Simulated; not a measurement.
# Magnetic order in a calculation of TlCo₂Se₂

TlCo₂Se₂, tetragonal, space group I4/mmm (No. 139). Collinear spins, PBEsol+U. Arrows show the moments; their direction in space is only a way to draw them. Other atoms are drawn small. Thin lines mark a cell that repeats in the calculation.

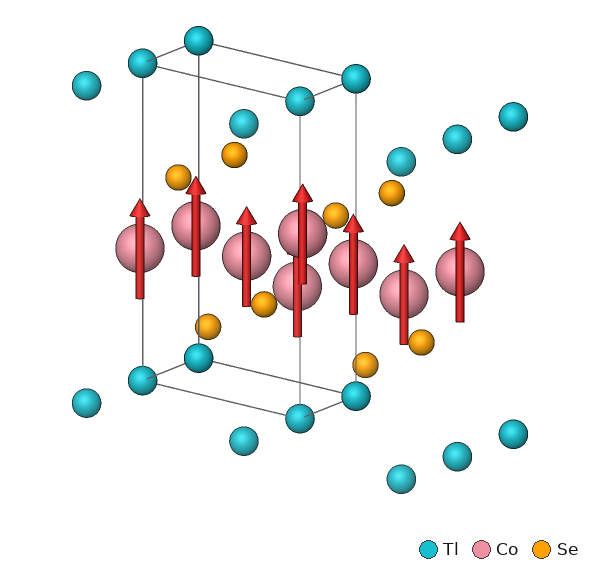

The Co atoms carry 2.01 μB each, as the program attributes them to the atoms. All Co moments point the same way: the order is ferromagnetic. Whether this order is the lowest in energy takes runs of other orders to tell.

The run (SCF, PBEsol+U, spin-polarised, TlCo2Se2, 5 atoms, k-mesh 10×10×10, cutoff 420 eV) took 3.2 min on 4 threads of Arm Neoverse V2, shared host.
